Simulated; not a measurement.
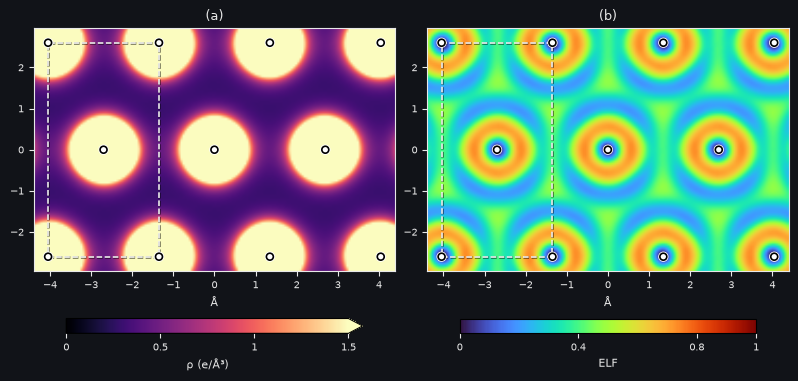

Figure. W. (a) valence electron density; (b) electron localisation function on the (101̄) plane of the conventional cell. Circles mark the nuclei in the plane (W).

Space group I4/mmm; computed pressure about −9 GPa in this cell; PAW files of the earlier set (soft_1).

Method: DFT LDA, scalar-relativistic, plane waves, PAW.

The density is the valence pseudo-density of a PAW calculation; it isn't the true density close to the nuclei.

The calculation's input:

```
crystal:
  lattice:
    - [0.0, 1.9067054493, 2.2251252593]
    - [1.9067054493, 0.0, 2.2251252593]
    - [1.9067054493, 1.9067054493, 0.0]
  atoms:
    - { symbol: W, position: [0.0, 0.0, 0.0] }
basis:
  ecutwfc: 420
kpoints:
  mp_grid: { grid: [22, 22, 22] }
hamiltonian:
  xc: lda
  pseudopotentials: { kind: paw, paw: { folder: soft_1 } }
scf:
  occupations: { method: gaussian, width: 0.15 }
output:
  forces: true
  stress: true
  eigenvalues: true
  write_density: true
  write_potential: true
  elf: true
  volumetric_format: npy
```

Command:

```sh
dft run input.yaml --threads 1 --pin off --max-ram 2048MiB --backend cpu --events-out ev --progress --plain --runs-dir out
```

Below, planes, directions and counts refer to the conventional cell (a = 2.70 Å, b = 2.70 Å, c = 4.45 Å, α = 90.00°, β = 90.00°, γ = 90.00°).

Q: Interpret the plot.

A: The plane passes through W nuclei. W–W (2.70 Å): the density is about 0.46 e/Å³ at the midpoint; the ELF is about 0.40 at the midpoint. W–W (2.93 Å): the density is about 0.31 e/Å³ at the midpoint; the ELF is about 0.35 at the midpoint. Between the atoms the lowest density in this plane is 0.3 e/Å³. The features right at W lie inside the PAW spheres, where the map follows smoothed inner orbitals and isn't to be read closely.

Time and hardware: the LDA single point behind this took 3.9 s on one thread of AMD EPYC 9R45 (Zen 5), with a peak memory of 0.44 GiB. The host was shared with other jobs. The program was a development build.
